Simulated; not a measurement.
## Run report: C₂H₃ClFGeN, molecular dynamics (part 1 of 2)

System: C₂H₃ClFGeN.
Method: RKS r2SCAN-d3bjatm/6-31G*.

The geometry comes from this level: PBE0-D4/def2-TZVP. Figures and captions count atoms from 1; the log counts them from 0 in places.

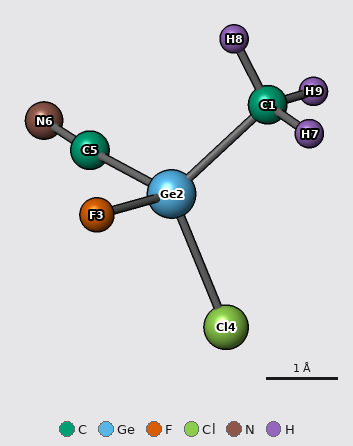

Figure 1. The starting structure (ball-and-stick view, seen at a tilt; atoms are numbered from 1 in the order of the input). Sticks mark near contacts. Bond lengths as drawn: Cl–Ge 2.12 Å, C–Ge 1.92 Å, C–H 1.09 Å, C–N 1.15 Å and F–Ge 1.72 Å.

## Input
```yaml
crystal:
  periodic: [false, false, false]
  atoms:
    - {symbol: C, position_ang: [1.052574, -0.861277, -0.156165]}
    - {symbol: Ge, position_ang: [-0.657259, -0.027115, 0.081883]}
    - {symbol: F, position_ang: [-1.386726, -0.560532, 1.548773]}
    - {symbol: Cl, position_ang: [-2.031439, -0.451587, -1.478509]}
    - {symbol: C, position_ang: [-0.562700, 1.883462, 0.252401]}
    - {symbol: N, position_ang: [-0.444572, 3.025331, 0.333944]}
    - {symbol: H, position_ang: [0.918298, -1.941200, -0.212033]}
    - {symbol: H, position_ang: [1.692114, -0.612532, 0.691075]}
    - {symbol: H, position_ang: [1.508210, -0.500851, -1.078370]}
basis:
  gaussian: {orbitals: "6-31G*"}
hamiltonian: {xc: {name: r2SCAN}, dispersion: d3bjatm}
md: {timestep: 1 fs, n_steps: 20, ensemble: nvt_langevin, temperature: 700, initial_velocities: maxwell_boltzmann, friction: 0.01, seed: 913}
```

Launch command:
```bash
dft run in.yaml --threads 4 --pin off --events-out ev --progress --plain --max-ram 10444MiB
```

## What the program printed
```
Functional definition: r2SCAN
  name "r2SCAN"
  cite "Furness, Kaplan, Ning, Perdew & Sun, J. Phys. Chem. Lett. 11, 8208 (2020) doi:10.1021/acs.jpclett.0c02405"
  cite "Furness, Kaplan, Ning, Perdew & Sun, J. Phys. Chem. Lett. 11, 9248 (2020) doi:10.1021/acs.jpclett.0c03077"
  parent r2scan
  parameter k0 = 0.174
  parameter k1 = 0.065
  parameter a1 = 4.9479
  exchange = r2scan_x(k0 = k0, k1 = k1, a1 = a1)
  correlation = r2scan_c
1348 factors; their error is unknown
mean field evaluation 1: about -75351.5418 eV, gradient 6.5e1 eV
mean field evaluation 2: about -75330.6643 eV, gradient 1.2e2 eV
mean field evaluation 4: about -75359.9606 eV, gradient 7.4e0 eV
mean field evaluation 8: about -75360.0553 eV, gradient 5.2e-2 eV
mean field evaluation 16: about -75360.0081 eV, gradient 1.8e-4 eV
mean field -75360.00805071 eV, -2769.4292150156 hartree, gradient 1.4e-5 eV, S^2 0.000000; 0 other end points of the search recorded, 0 dependent functions left out
the calculation of the forces begins
reference -75360.00806143 eV, -2769.4292154096 hartree; 40, 40 occupied and 80, 80 virtual orbitals, 1348 factors
md step     0: t =     0.00 fs  T =   622.2 K  F+E_penalty+E_count = -75360.07235812 eV  E_kin = 0.723856 eV  (31 SCF iters)
these checks for a lower state are left out or cut short: starts, cluster_reference, orbital_swaps, neighbouring_geometries, increment
1348 factors; their error is unknown
mean field -75359.93634098 eV, -2769.4265797315 hartree, gradient 1.9e-5 eV, S^2 0.000000; 0 other end points of the search recorded, 0 dependent functions left out
[... from here on the field's lines of each further geometry are left out, up to the last ...]
md step     1: t =     1.00 fs  T =   583.5 K  F+E_penalty+E_count = -75360.00066563 eV  E_kin = 0.678826 eV  (33 SCF iters, 3 dispersion substeps)
md step     2: t =     2.00 fs  T =   478.0 K  F+E_penalty+E_count = -75359.85663471 eV  E_kin = 0.556084 eV  (32 SCF iters, 3 dispersion substeps)
md step     3: t =     3.00 fs  T =   479.9 K  F+E_penalty+E_count = -75359.81658977 eV  E_kin = 0.558277 eV  (33 SCF iters, 3 dispersion substeps)
md step     4: t =     4.00 fs  T =   477.8 K  F+E_penalty+E_count = -75359.88222154 eV  E_kin = 0.555868 eV  (33 SCF iters, 3 dispersion substeps)
md step     5: t =     5.00 fs  T =   543.0 K  F+E_penalty+E_count = -75359.95451686 eV  E_kin = 0.631729 eV  (33 SCF iters, 3 dispersion substeps)
md step     6: t =     6.00 fs  T =   516.9 K  F+E_penalty+E_count = -75359.93951985 eV  E_kin = 0.601350 eV  (34 SCF iters, 3 dispersion substeps)
md step     7: t =     7.00 fs  T =   423.7 K  F+E_penalty+E_count = -75359.82908636 eV  E_kin = 0.492871 eV  (34 SCF iters, 3 dispersion substeps)
md step     8: t =     8.00 fs  T =   404.8 K  F+E_penalty+E_count = -75359.75572496 eV  E_kin = 0.470866 eV  (33 SCF iters, 3 dispersion substeps)
md step     9: t =     9.00 fs  T =   478.7 K  F+E_penalty+E_count = -75359.85099622 eV  E_kin = 0.556913 eV  (32 SCF iters, 3 dispersion substeps)
md step    10: t =    10.00 fs  T =   562.9 K  F+E_penalty+E_count = -75359.96285070 eV  E_kin = 0.654814 eV  (33 SCF iters, 3 dispersion substeps)
md step    11: t =    11.00 fs  T =   455.2 K  F+E_penalty+E_count = -75359.95230897 eV  E_kin = 0.529572 eV  (32 SCF iters, 3 dispersion substeps)
md step    12: t =    12.00 fs  T =   433.5 K  F+E_penalty+E_count = -75359.87758404 eV  E_kin = 0.504357 eV  (33 SCF iters, 3 dispersion substeps)
md step    13: t =    13.00 fs  T =   372.3 K  F+E_penalty+E_count = -75359.81573523 eV  E_kin = 0.433168 eV  (33 SCF iters, 3 dispersion substeps)
md step    14: t =    14.00 fs  T =   363.7 K  F+E_penalty+E_count = -75359.82119962 eV  E_kin = 0.423088 eV  (33 SCF iters, 3 dispersion substeps)
md step    15: t =    15.00 fs  T =   419.7 K  F+E_penalty+E_count = -75359.87944125 eV  E_kin = 0.488230 eV  (32 SCF iters, 3 dispersion substeps)
md step    16: t =    16.00 fs  T =   452.7 K  F+E_penalty+E_count = -75359.90125993 eV  E_kin = 0.526614 eV  (34 SCF iters, 3 dispersion substeps)
md step    17: t =    17.00 fs  T =   387.2 K  F+E_penalty+E_count = -75359.82301272 eV  E_kin = 0.450477 eV  (34 SCF iters, 3 dispersion substeps)
md step    18: t =    18.00 fs  T =   354.2 K  F+E_penalty+E_count = -75359.72186389 eV  E_kin = 0.412052 eV  (33 SCF iters, 3 dispersion substeps)
md step    19: t =    19.00 fs  T =   383.2 K  F+E_penalty+E_count = -75359.73860359 eV  E_kin = 0.445739 eV  (33 SCF iters, 3 dispersion substeps)
the calculation of the forces begins
reference -75359.75747686 eV, -2769.4200065964 hartree; 40, 40 occupied and 80, 80 virtual orbitals, 1348 factors
1348 factors; their error is unknown
mean field evaluation 192: about -75359.8028 eV, gradient 5.9e-2 eV
mean field -75359.75746624 eV, -2769.4200062059 hartree, gradient 2.5e-5 eV, S^2 0.000000; 1 other end points of the search recorded, 0 dependent functions left out
the calculation of the forces begins
reference -75359.75747686 eV, -2769.4200065964 hartree; 40, 40 occupied and 80, 80 virtual orbitals, 1348 factors
md step    20: t =    20.00 fs  T =   436.7 K  F+E_penalty+E_count = -75359.82130982 eV  E_kin = 0.508088 eV  (32 SCF iters, 3 dispersion substeps)
```

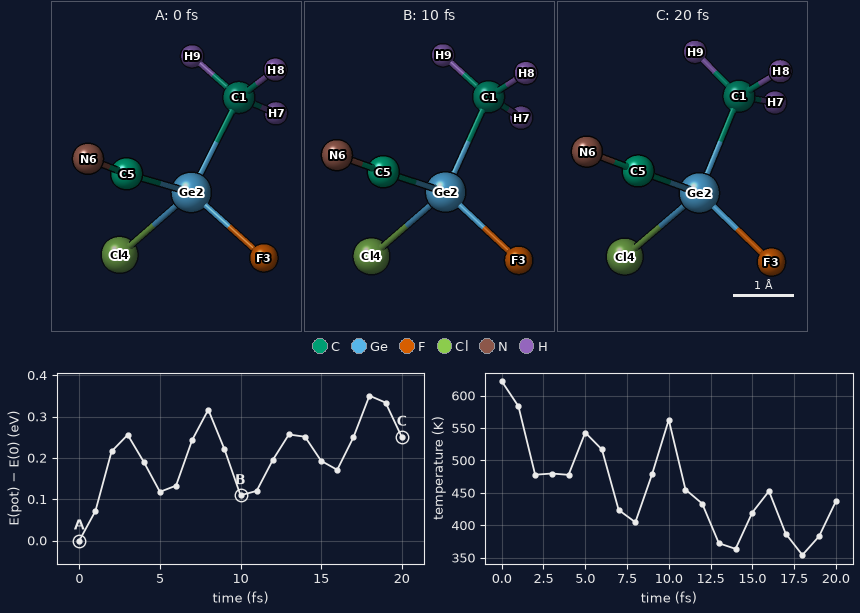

Figure 2. Frames of the molecular dynamics (ball-and-stick, seen at a tilt) above the curves, on which the letters mark them. The trajectory kept here has 21 frames over 20 fs. The temperature starts at 622 K, ranges from 354 to 622 K and averages 420 K over the second half. The potential energy ends 0.251 eV above its first value. After an unweighted best fit of the last frame on the first, the root-mean-square displacement is 0.12 Å, and N6 has moved furthest (0.20 Å).

```
Total energy: -75359.82132044 eV, -2769.4223528047 hartree
Atom 0 at     1.059577    -0.781244    -0.223624 Å, force     0.093624    -0.772367     0.362725 eV/Å
Atom 1 at    -0.639483     0.010627     0.130041 Å, force    -0.755226    -0.291832    -1.336531 eV/Å
Atom 2 at    -1.421844    -0.579142     1.538195 Å, force     0.071192     0.022202     0.305100 eV/Å
Atom 3 at    -2.069876    -0.545379    -1.499343 Å, force     0.771999     0.523468     0.865309 eV/Å
Atom 4 at    -0.473547     1.929750     0.269047 Å, force    -0.082573     1.463576    -0.816317 eV/Å
Atom 5 at    -0.348659     3.079720     0.017417 Å, force    -0.137993    -1.747651     0.633913 eV/Å
Atom 6 at     1.072159    -1.862597    -0.304096 Å, force    -0.662743    -0.399419    -0.178524 eV/Å
Atom 7 at     1.678971    -0.610317     0.628734 Å, force     0.637313     0.556368     0.889270 eV/Å
Atom 8 at     1.573611    -0.409736    -1.085806 Å, force     0.064407     0.645655    -0.724945 eV/Å
Dipole moment:     0.649572    -0.509164     0.040545 e Å
```

## Trajectory as extended XYZ (Å, eV, eV/Å), 21 frames, from step=0 to step=20
```
9
Properties=species:S:1:pos:R:3:forces:R:3 step=0 time_fs=0.0 energy=-75360.07236 temperature=622.2
C     1.0526   -0.8613   -0.1562   -0.0479   0.0267  -0.0379
Ge   -0.6573   -0.0271    0.0819    0.2015   0.2063   0.1986
F    -1.3867   -0.5605    1.5488   -0.0900  -0.0686   0.1575
Cl   -2.0314   -0.4516   -1.4785   -0.1923  -0.0648  -0.2599
C    -0.5627    1.8835    0.2524   -0.1771  -2.0164  -0.1811
N    -0.4446    3.0253    0.3339    0.1917   1.9730   0.1434
H     0.9183   -1.9412   -0.2120   -0.0170  -0.1348  -0.0132
H     1.6921   -0.6125    0.6911    0.0696   0.0398   0.1060
H     1.5082   -0.5009   -1.0784    0.0616   0.0388  -0.1133
9
Properties=species:S:1:pos:R:3:forces:R:3 step=1 time_fs=1.0 energy=-75360.00067 temperature=583.5
C     1.0492   -0.8609   -0.1533    1.2674   2.1495  -0.6433
Ge   -0.6554   -0.0269    0.0843    0.0097   0.2437   0.2277
F    -1.3895   -0.5630    1.5527   -0.0391  -0.0352   0.0594
Cl   -2.0353   -0.4546   -1.4795   -0.1140  -0.0405  -0.1724
C    -0.5590    1.8822    0.2545   -0.1211  -1.2263  -0.1341
N    -0.4427    3.0314    0.3169    0.1180   1.2117   0.0863
H     0.8922   -1.9038   -0.2241    0.0183  -1.3716  -0.0316
H     1.7091   -0.5799    0.7089   -0.5087  -0.3633  -0.6418
H     1.5244   -0.4651   -1.1181   -0.6304  -0.5679   1.2499
9
Properties=species:S:1:pos:R:3:forces:R:3 step=2 time_fs=2.0 energy=-75359.85664 temperature=478.0
C     1.0462   -0.8580   -0.1515    2.0682   3.4712  -0.8073
Ge   -0.6538   -0.0262    0.0868   -0.1844   0.2533   0.2427
F    -1.3928   -0.5648    1.5563    0.0139  -0.0047  -0.0349
Cl   -2.0393   -0.4576   -1.4809   -0.0331  -0.0142  -0.0820
C    -0.5544    1.8798    0.2565   -0.0540  -0.2127  -0.1020
N    -0.4398    3.0378    0.2994    0.0302   0.2580   0.0476
H     0.8668   -1.8785   -0.2370    0.0565  -2.1470  -0.0567
H     1.7211   -0.5526    0.7232   -0.8999  -0.6875  -1.1241
H     1.5375   -0.4348   -1.1420   -0.9974  -0.9164   1.9167
9
Properties=species:S:1:pos:R:3:forces:R:3 step=3 time_fs=3.0 energy=-75359.81659 temperature=479.9
C     1.0447   -0.8516   -0.1509    2.1860   3.2521  -0.8639
Ge   -0.6519   -0.0251    0.0892   -0.3901   0.2191   0.2383
F    -1.3961   -0.5662    1.5592    0.0643   0.0217  -0.1174
Cl   -2.0433   -0.4615   -1.4830    0.0567   0.0169   0.0164
C    -0.5492    1.8762    0.2586    0.0163   0.9359  -0.0985
N    -0.4356    3.0439    0.2814   -0.0631  -0.7987   0.0395
H     0.8422   -1.8757   -0.2493    0.2308  -1.7759   0.0095
H     1.7240   -0.5332    0.7262   -1.0155  -0.8635  -1.2398
H     1.5405   -0.4184   -1.1446   -1.0856  -1.0077   2.0158
9
Properties=species:S:1:pos:R:3:forces:R:3 step=4 time_fs=4.0 energy=-75359.88222 temperature=477.8
C     1.0451   -0.8423   -0.1524    1.6883   1.9998  -0.8192
Ge   -0.6499   -0.0237    0.0914   -0.5777   0.1622   0.2003
F    -1.3979   -0.5677    1.5608    0.1036   0.0419  -0.1722
Cl   -2.0469   -0.4662   -1.4852    0.1410   0.0510   0.1101
C    -0.5433    1.8735    0.2599    0.0614   1.8716  -0.1259
N    -0.4306    3.0492    0.2635   -0.1331  -1.6472   0.0649
H     0.8214   -1.8891   -0.2607    0.5037  -0.7141   0.1573
H     1.7146   -0.5192    0.7183   -0.8670  -0.9034  -1.0381
H     1.5324   -0.4161   -1.1265   -0.9201  -0.8618   1.6227
9
Properties=species:S:1:pos:R:3:forces:R:3 step=5 time_fs=5.0 energy=-75359.95452 temperature=543.0
C     1.0478   -0.8314   -0.1559    0.6527   0.4690  -0.5361
Ge   -0.6478   -0.0221    0.0937   -0.7251   0.1236   0.1156
F    -1.3991   -0.5687    1.5612    0.1323   0.0520  -0.1942
Cl   -2.0503   -0.4708   -1.4871    0.2170   0.0855   0.1960
C    -0.5369    1.8729    0.2608    0.0667   2.3910  -0.1691
N    -0.4252    3.0531    0.2467   -0.1654  -2.1155   0.1073
H     0.8047   -1.9031   -0.2725    0.7391   0.2435   0.3158
H     1.6925   -0.5118    0.7034   -0.4474  -0.8059  -0.5317
H     1.5167   -0.4270   -1.0945   -0.4698  -0.4432   0.6964
9
Properties=species:S:1:pos:R:3:forces:R:3 step=6 time_fs=6.0 energy=-75359.93952 temperature=516.9
C     1.0521   -0.8204   -0.1600   -0.8299  -1.0362   0.0084
Ge   -0.6457   -0.0202    0.0963   -0.8467   0.1219  -0.0037
F    -1.4002   -0.5692    1.5612    0.1583   0.0570  -0.2008
Cl   -2.0541   -0.4752   -1.4890    0.2958   0.1217   0.2850
C    -0.5310    1.8751    0.2613    0.0355   2.4612  -0.2146
N    -0.4200    3.0558    0.2303   -0.1616  -2.1817   0.1508
H     0.7911   -1.9094   -0.2813    0.8912   0.8199   0.4314
H     1.6634   -0.5115    0.6847    0.2099  -0.5674   0.2811
H     1.4990   -0.4449   -1.0590    0.2475   0.2036  -0.7376
```

Cost: the run behind this (9 atoms in its input) took 65 s of wall time on 4 threads of Arm Neoverse V2. The host was shared with other jobs. The program was a development build.
